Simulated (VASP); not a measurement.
# Gap of GaN, level by level, part 3 of 3

How far up the ladder of functionals must one climb to get the gap of GaN right? LASPH is on for some levels and off for others; the table marks which. The start is a cell from a database of measured crystal structures.

VASP 6.6.1, plane waves and PAW; the level of theory is named at each step.

So far, least gap on mesh and path (eV): step 2 (bands, level LDA, k 5×5×3) 1.98; step 10 (bands, level B3LYP, k 5×5×3) 3.67; step 12 (bands, level PBE-EpsX, k 5×5×3) 3.33; step 13 (bands, level r2SCANh, k 5×5×3) 3.11; step 14 (bands, level HSEsol, k 5×5×3) 3.23.

The database entry behind the starting cell differs from later determinations by our own check (about 0.3 % short, ideal inner coordinate), so it need not match the best structure at ambient conditions.

### 15. Bands with PBE + SOC

This step: PBE, spin-orbit coupling; plane waves and PAW (Ga_d, N) (VASP 6.6.1).

Spin-orbit coupling needs spinors and the noncollinear program, where each band holds one electron.

Input file INCAR:

```
SYSTEM = GaN
PREC = Accurate
ENCUT = 520
EDIFF = 1E-06
NELM = 100
ISMEAR = 0
SIGMA = 0.02
LREAL = .FALSE.
ALGO = Normal
GGA = PE
LNONCOLLINEAR = .TRUE.
MAGMOM = 0 0 0 0 0 0 0 0 0 0 0 0
NBANDS = 48
GGA_COMPAT = .FALSE.
LASPH = .TRUE.
LSORBIT = .TRUE.
LORBIT = 11
LWAVE = .FALSE.
LCHARG = .FALSE.
KPAR = 8
```

Input file POSCAR:

```
GaN
1.0
    3.1800000000      0.0000000000      0.0000000000
   -1.5900000000      2.7539607840      0.0000000000
    0.0000000000      0.0000000000      5.1660000000
Ga N
2 2
Direct
    0.3333333333      0.6666666667      0.0000000000
    0.6666666667      0.3333333333      0.5000000000
    0.3333333333      0.6666666667      0.3750000000
    0.6666666667      0.3333333333      0.8750000000
```

Input file KPOINTS:

```
Automatic mesh
0
Gamma
7 7 4
0 0 0
```

Input file KPOINTS_OPT:

```
Line mode
16
Line-mode
Reciprocal
  0.00000000   0.00000000   0.00000000 GAMMA
  0.50000000   0.00000000   0.00000000 M

  0.50000000   0.00000000   0.00000000 M
  0.33333333   0.33333333   0.00000000 K

  0.33333333   0.33333333   0.00000000 K
  0.00000000   0.00000000   0.00000000 GAMMA

  0.00000000   0.00000000   0.00000000 GAMMA
  0.00000000   0.00000000   0.50000000 A

  0.00000000   0.00000000   0.50000000 A
  0.50000000   0.00000000   0.50000000 L

  0.50000000   0.00000000   0.50000000 L
  0.33333333   0.33333333   0.50000000 H

  0.33333333   0.33333333   0.50000000 H
  0.00000000   0.00000000   0.50000000 A

  0.50000000   0.00000000   0.50000000 L
  0.50000000   0.00000000   0.00000000 M

  0.33333333   0.33333333   0.00000000 K
  0.33333333   0.33333333   0.50000000 H
```

PAW data sets: Ga_d and N (PBE family, release 64).

The run is started by

```console
mpirun -np 8 vasp_ncl
```

Elapsed: 34 s, on 8 MPI ranks of Intel Xeon 6975P-C (Granite Rapids), shared host; peak memory 2.9 GiB.

LASPH is switched on together with spin-orbit coupling, so the change from the scalar run holds both.

Electronic bands along the path, in eV, zero at the valence-band top; v1 is the highest filled band, c1 the lowest empty one:

```
    point     v4     v3     v2     v1    c1    c2    c3    c4
        Γ  -0.01  -0.01   0.00   0.00  1.97  1.97  4.30  4.30
        M  -2.27  -2.27  -0.99  -0.99  5.07  5.07  5.61  5.61
        K  -3.04  -3.02  -2.72  -2.72  5.13  5.13  7.86  7.87
        Γ  -0.01  -0.01   0.00   0.00  1.97  1.97  4.30  4.30
        A  -0.54  -0.54  -0.54  -0.54  4.29  4.29  4.29  4.29
        L  -1.92  -1.92  -1.92  -1.92  4.42  4.42  4.42  4.42
        H  -1.51  -1.51  -1.51  -1.51  6.48  6.48  6.50  6.50
        A  -0.54  -0.54  -0.54  -0.54  4.29  4.29  4.29  4.29
jump to L  -1.92  -1.92  -1.92  -1.92  4.42  4.42  4.42  4.42
        M  -2.27  -2.27  -0.99  -0.99  5.07  5.07  5.61  5.61
jump to K  -3.04  -3.02  -2.72  -2.72  5.13  5.13  7.86  7.87
        H  -1.51  -1.51  -1.51  -1.51  6.48  6.48  6.50  6.50
```

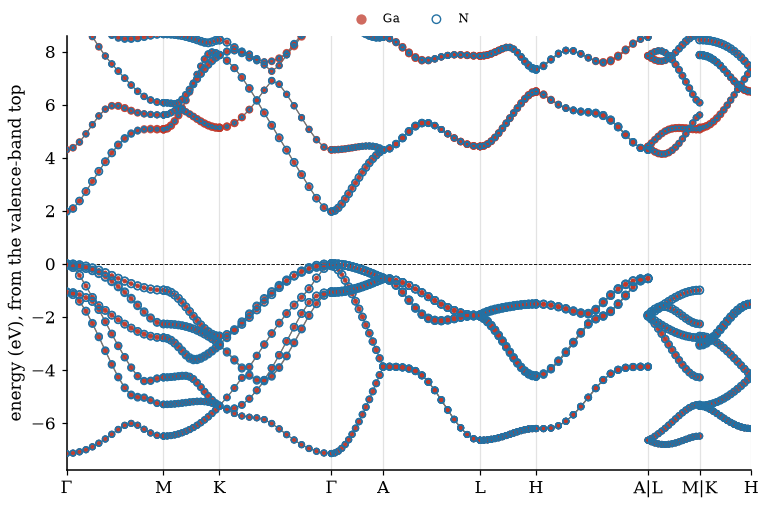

Electronic bands along the path; dots are coloured as in the legend, and their area grows with the weight.

The gap is 1.97 eV, direct at Γ. That is the gap of PBE again, on another mesh; this run took 3.7 times the core time. The direct gap lies -1.53 eV from the measured 3.50 eV.

### 16. The ladder as a table

This step: ladder of functionals on one cell; plane waves and PAW (VASP 6.6.1).

This step runs nothing: it gathers the runs above.

A gap of 0 means none; cost is the wall time of each run, as given at its step, times its ranks, without the set-up around it; LASPH differs between rows, which moves results and costs too. Results by level, by row:

```
    level  gap (eV)  least direct gap (eV)  pressure (GPa)  cost (core minutes)  LASPH
      LDA     1.976                  1.976           -3.83                 1.17    off
      PBE     1.968                  1.968            7.26                 1.23    off
   r2SCAN     2.373                  2.373            2.12                 3.73     on
   TB-mBJ      3.15                   3.15               -                 4.27     on
     SCAN     2.271                  2.271            1.38                 3.87     on
      LAK     2.786                  2.786            8.23                 4.27     on
    HSE06     3.277                  3.277               -                 53.3     on
    B3LYP     3.667                  3.668               -                 50.4     on
 PBE-EpsX     3.332                  3.332               -                 51.5     on
  r2SCANh     3.112                  3.112               -                 55.6     on
   HSEsol      3.23                   3.23               -                 52.9     on
PBE + SOC      1.97                   1.97            7.28                 4.53     on
```

### 17. Summary of results

| Item | Value |
| --- | --- |
| gap, LDA | 1.98 eV |
| gap, PBE | 1.97 eV |
| gap, r2SCAN | 2.37 eV |
| gap, TB-mBJ | 3.15 eV |
| gap, SCAN | 2.27 eV |
| gap, LAK | 2.79 eV |
| gap, HSE06 | 3.28 eV |
| gap, B3LYP | 3.67 eV |
| gap, PBE-EpsX | 3.33 eV |
| gap, r2SCANh | 3.11 eV |
| gap, HSEsol | 3.23 eV |
| gap, PBE + SOC | 1.97 eV |

What this shows: For GaN, without spin-orbit coupling, the functional decides between a gap of 1.97 eV (PBE) and 3.67 eV (B3LYP), while across these levels the cost spans a factor of 47. The cheapest level whose direct gap lies within 0.25 eV of experiment (a bound picked here) is B3LYP, at 50 core minutes. The measured gap holds spin-orbit coupling, which only the runs so named include; it raises a p-like valence top, so a match without it is partly luck. In most such crystals zero-point and thermal motion narrow the gap, so the static value to match lies above the measured one, and levels a little over it fare better than the table shows. HSE06 moves the gap by +1.31 eV from PBE, at about 43 times the core time, though on fewer points of the path. On r2SCAN the gap grows with the share of exact exchange: 2.37 eV at none, 3.11 eV at 0.10. Spin-orbit coupling changes the PBE gap by +0.00 eV (the two runs use different meshes). TB-mBJ lands -0.13 eV from HSE06 at 8.0 % of its cost. All levels use one geometry, and one mesh but for spin-orbit runs, kept coarse to afford the hybrids, so no gap here is fully converged. Costs come from a shared host, and the hybrids use PRECFOCK = Fast. These are single-particle gaps of a static lattice, without excitons or temperature. LASPH is on for some levels and off for others, so differences between them are not the functional's alone. The spin-orbit shifts include the switch to LASPH.

Computed beside measured:

```
                  quantity  measured              PBE           r2SCAN           TB-mBJ            HSE06            B3LYP         PBE-EpsX  PBE + spin-orbit
band gap (direct gap) (eV)     3.503  1.97 (-1.54 eV)  2.37 (-1.13 eV)  3.15 (-0.35 eV)  3.28 (-0.23 eV)  3.67 (+0.16 eV)  3.33 (-0.17 eV)   1.97 (-1.53 eV)
```

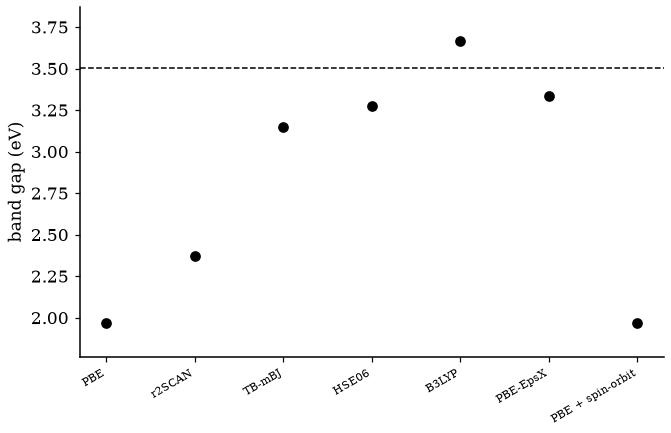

The band gap by level; the dashed line is the measured value.

Measured values from pmc:6823545 (2019).

How well it matches: For the band gap, of the levels listed nearest comes B3LYP (+0.16 eV, good agreement) and farthest PBE (-1.54 eV, a clear miss). Local and semilocal functionals usually give gaps below the measured ones. Zero-point and thermal motion shift the measured gap. No cell relaxation is part of this session.

[Lines on the potential files, build, host, timing and source positions are cut from VASP's logs without a mark.]

[Logs are printed without paths, hosts, clocks, repeated set-up lines and the standing remarks that a program may print on its own settings, such as how far it seeks lower states.]

[Hosts, paths, dates, database ids (printed as entryN), source tags and the programs' standing remarks are cut or masked in the printed files.]

[A measured line is paired with the nearest computed mode of its activity, which favours agreement.]

[In band tables of VASP the shares of atoms and orbitals are scaled to a sum of 1 inside the atoms' spheres.]
